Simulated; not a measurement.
# Single-point calculation, with input and output: TaN

- system: TaN (I4/mmm, 2 atoms in the cell)
- method: DFT, PBEsol, plane waves, PAW, Ueff = 3 eV on Ta d, no spin polarisation

The structure derives from an entry of the Crystallography Open Database. Figures and captions count atoms from 1; the log counts them from 0 in places.

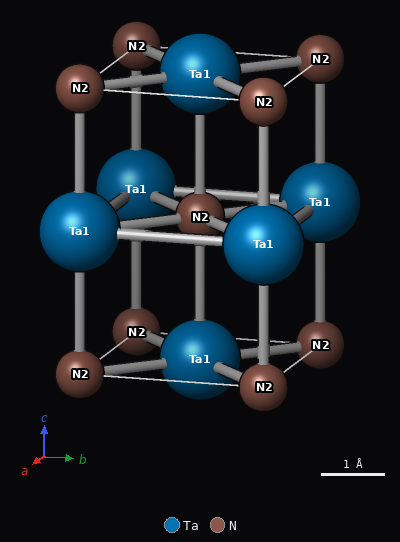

*The input geometry (ball-and-stick view of the cell 2 times as large as that of the calculation, set on its symmetry axes, seen slightly off an axis; atoms are numbered from 1 in the order of the input).*

## Input
```yaml
crystal:
  lattice:
    - [0.0, 2.179, 2.35332]
    - [2.179, 0.0, 2.35332]
    - [2.179, 2.179, 0.0]
  atoms:
    - { symbol: Ta, position: [0.5, 0.5, 0.5] }
    - { symbol: "N", position: [0.0, 0.0, 0.0] }
basis:
  ecutwfc: 420
kpoints:
  mp_grid: { grid: [18, 18, 18] }
hamiltonian:
  xc: pbesol
  hubbard: { sites: [{ species: Ta, l: d, u_eff: 3.0 }], double_counting: amf }
scf:
  occupations: { method: gaussian, width: 0.15 }
output:
  forces: true
  eigenvalues: true
  stress: true
```

Run on 1 thread of an Arm (aarch64) CPU, shared host.

Launch command:
```bash
dft run input.yaml --threads 1 --pin off --max-ram 1228MiB --backend cpu --events-out ev --progress --plain --runs-dir out
```

## Output
```
Ta: projections on atomic orbitals take those of the free atom [Kr 4d10 4f14] 5s2 5p6 5d3 6s2, of charge +0.00 (hamiltonian.pseudopotentials.projection_atoms); the dataset's partial waves leave at most 6.0e-5 of an orbital's norm unspanned inside its sphere
N: projections on atomic orbitals take those of the free atom [He] 2s2 2p3, of charge +0.00 (hamiltonian.pseudopotentials.projection_atoms); the dataset's partial waves leave at most 9.3e-9 of an orbital's norm unspanned inside its sphere
Engine: dft, aarch64-unknown-linux-gnu
Pseudopotentials: kind: paw
Pseudopotential: Ta, paw, valence charge 13, recommended cutoff 420 eV (normal), Ta.paw
Pseudopotential: N, paw, valence charge 5, recommended cutoff 420 eV (normal), N.paw
Functional definition: PBEsol
  exchange = pbesol_x
  correlation = pbesol_c
Crystal: 2 atoms, lattice volume = 22.347 Å³
Basis set: ecut = 420 eV, 443 PW (Γ), exchange–correlation on 48×48×48 points (8 copies of the dense FFT grid, shifted against one another)
Bands: 13, of which v1, the nominal top of the filled ones, is band 9 counted from 1 (8 counted from 0)
Symmetry: 16 space group operations
Space group: I4/mmm (ITA 139), of the structure as read, at distance tolerance 2.8e-5 Å
k-points: 480 of 5832
Non-local potential: Ta, projectors of the file, l = 0: 3, l = 1: 2, l = 2: 2, l = 3: 1
Non-local potential: N, projectors of the file, l = 0: 2, l = 1: 2, l = 2: 1
PAW form: soft (Blöchl's): semilocal exchange-correlation on the pseudo side does not see the compensation charge
PAW frozen core: Ta, regenerated for the run's functional, and the local potential with it (the file was generated under x = pbe(κ = 0.804, μ = 0.2195149727645171), c = pbe(β = 0.06672455060314922))
PAW frozen core: N, regenerated for the run's functional, and the local potential with it (the file was generated under x = pbe(κ = 0.804, μ = 0.2195149727645171), c = pbe(β = 0.06672455060314922))
PAW one-centre angular grid: Ta, 590 points (default); XC on 64 Gauss nodes
PAW one-centre angular grid: N, 110 points (default); XC on 64 Gauss nodes
Initial density: superposition of atomic densities (chi_scale 0.1, normalization cell, long waves kept (reshape's long-wave potential 0.00 eV rms))
Initial wavefunctions: pseudopotential atomic-orbital guess
Functional: x = pbesol(κ = 0.804, μ = 0.12345679012345678), c = pbesol(β = 0.046)
iter 1 solved again at ethr=2.28e-3 eV; its pass at ethr=3.10e-3 eV (dr2=4.10e-1 eV) is discarded
SCF iter   1: F=—  HF=-10186.942922 eV  |F-HF|=—  |Δ(HF+E_count)|=         —  Δρ=4.54e-2  dr2=4.10e-1  ethr=2.28e-3  ⟨swp⟩=1.0  Hψ=39987  notcnv=0
preconditioner: auto → none  [metal: Δε(μ)=0.012 eV  Ē_g=10.887 eV  σ=0.150 eV  W_gap=0.04  n_scr=8 (ndim 8)  ℏωp=24.8 eV  f_vac=0.000  D(μ)=0.94/eV (n_scr^D=10)  sad-step TF]
SCF iter   2: F=—  HF=-10186.919488 eV  |F-HF|=—  |Δ(HF+E_count)|=   2.34e-2  Δρ=2.67e-2  dr2=7.11e-2  ethr=2.28e-3  ⟨swp⟩=2.3  Hψ=9969  notcnv=0
SCF iter   3: F=—  HF=-10186.950626 eV  |F-HF|=—  |Δ(HF+E_count)|=   3.11e-2  Δρ=1.82e-2  dr2=9.05e-2  ethr=3.95e-4  ⟨swp⟩=2.3  Hψ=12769  notcnv=0
SCF iter   4: F=—  HF=-10186.929792 eV  |F-HF|=—  |Δ(HF+E_count)|=   2.08e-2  Δρ=2.12e-3  dr2=4.39e-4  ethr=3.95e-4  ⟨swp⟩=2.0  Hψ=10023  notcnv=0  defer=1
SCF iter   5: F=—  HF=-10186.929847 eV  |F-HF|=—  |Δ(HF+E_count)|=   5.51e-5  Δρ=2.76e-4  dr2=1.18e-5  ethr=2.44e-6  ⟨swp⟩=2.0  Hψ=9539  notcnv=0  defer=2
SCF iter   6: F=—  HF=-10186.929852 eV  |F-HF|=—  |Δ(HF+E_count)|=   4.53e-6  Δρ=5.61e-5  dr2=4.09e-7  ethr=6.54e-8  ⟨swp⟩=2.3  Hψ=9225  notcnv=0  defer=2
SCF iter   7: F=-10186.929852 eV  HF=-10186.929852 eV  |F-HF|=2.12e-8  |Δ(HF+E_count)|=   5.00e-7  Δρ=1.40e-5  dr2=4.71e-8  ethr=5.56e-10  ⟨swp⟩=5.9  Hψ=29869  notcnv=0
SCF 1 converged in 7 iterations: F = -10186.929852 eV  dr2 = 4.71e-8
  greatest PAW one-centre occupation: 1.000 electrons in one spin orbital (limit 2), on the Ta atom at site 0 (counted from 0), in its partial waves of l = 0
SCF converged after 7 iterations
Free energy (F): -10186.929852 eV
Harris-Foulkes:  -10186.929852 eV  (|F-HF|=2.12e-8)
Internal energy: -10186.919366 eV  (E = F + TS)
E sigma→0 (E₀):  -10186.924609 eV
Entropy (-TS):   -0.010486 eV (-5.243 meV/atom)
Fermi energy:    20.249024 eV
--- Per-component energies (eV) ---
  E_band       = -65.429335
  E_kinetic    = 497.423131
  E_local      = -623.714470  (includes V_loc(G=0)·N_el)
  E_nonlocal   = 62.272990
  E_hartree    = 206.854200
  E_xc         = -277.080093
  E_vxc        = -280.619678  (∫ρ·V_xc dr)
  E_hubbard    = -0.060958  (on-site DFT+U / exact-exchange correction)
  E_vhub       = -0.121905  (the Hubbard potential's part of the band-sum identity)
  E_paw        = -8394.944913  (= ΣΔE_a)
  E_vpaw       = -134.374525  (= ΣTr[D̂ρ^β])
  E_aug_tail   = 0.000254  (compensation charges beyond the density's cutoff)
  E_ewald      = -1657.911251
  E_core_change = 0.241745  (= ΣΔE_core)
  E_smearing   = -0.010486  (= −TS)
  E_closure    = -0.000000  (closes the sum)
  Σ components = -10186.929852   (vs F -10186.929852, Δ=0.00e0)
DFT+U double counting: amf (around mean field; hamiltonian.hubbard.double_counting)
--- Forces (eV/Å), atoms counted from 1 ---
  atom   1  Ta     0.00000000    -0.00000000     0.00000000
  atom   2  N     -0.00000000     0.00000000     0.00000000
  max |Σ_I F_I| component: 2.37e-29 eV/Å
--- Stress (GPa, compression-positive) ---
       -6.916547       0.000000       0.000000
        0.000000      -6.916547       0.000000
        0.000000       0.000000     -32.053489
  P = ⅓ Tr σ = -15.2955 GPa (-152.955 kbar)
--- Band table (eV; the first three rows and the last of 480) ---
  k-point 0: bands = ["-49.0805", "-15.3801", "-15.3310", "-15.3310", "1.9848", "16.5813", "16.8182", "16.8182", "17.6854", "18.5794", "18.5794", "19.4117", "21.1017"]
  k-point 1: bands = ["-49.0791", "-15.3898", "-15.3483", "-15.3319", "2.0542", "16.2298", "16.4382", "16.5735", "17.9321", "18.6751", "18.7055", "19.7073", "21.4017"]
  k-point 2: bands = ["-49.0752", "-15.4403", "-15.3748", "-15.3343", "2.2566", "15.3947", "15.8231", "16.0144", "18.3440", "18.9081", "18.9180", "20.4411", "22.1646"]
  k-point 479: bands = ["-49.0280", "-15.9575", "-15.5161", "-15.5161", "3.2295", "13.4389", "15.1584", "16.1326", "16.1326", "22.5170", "23.4715", "23.4715", "24.4665"]
Occupation matrices written to [file]
```

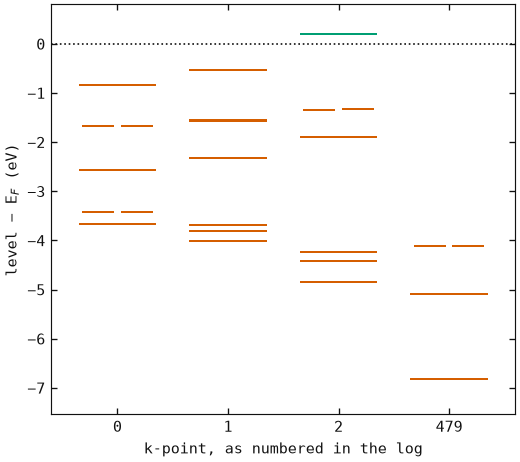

*Kohn–Sham levels near the Fermi level (dotted) at the few k-points that the log prints; levels within 0.02 eV of each other stand side by side.*

The system is metallic on the full mesh.

## Summary

| quantity | value |
| --- | --- |
| outcome | converged |
| space group (tolerance 0.01 Å) | I4/mmm (139) |
| electrons treated | 18 |
| free energy | −10186.9299 eV |
| Fermi energy | 20.249 eV |
| gap on the k-point mesh | none (metallic) |
| pressure | −15.30 GPa |
| largest force (length of the vector) | under 0.001 eV/Å |
| wall time | 30 s |
| peak memory | 0.53 GiB |

## Remarks

Settings chosen away from the usual ones: hamiltonian.hubbard set to {"sites": [{"species": "Ta", "l": "d", "u_eff": 3.0}], "double_counting": "amf"}. Spin–orbit coupling is left out, which matters for Ta.
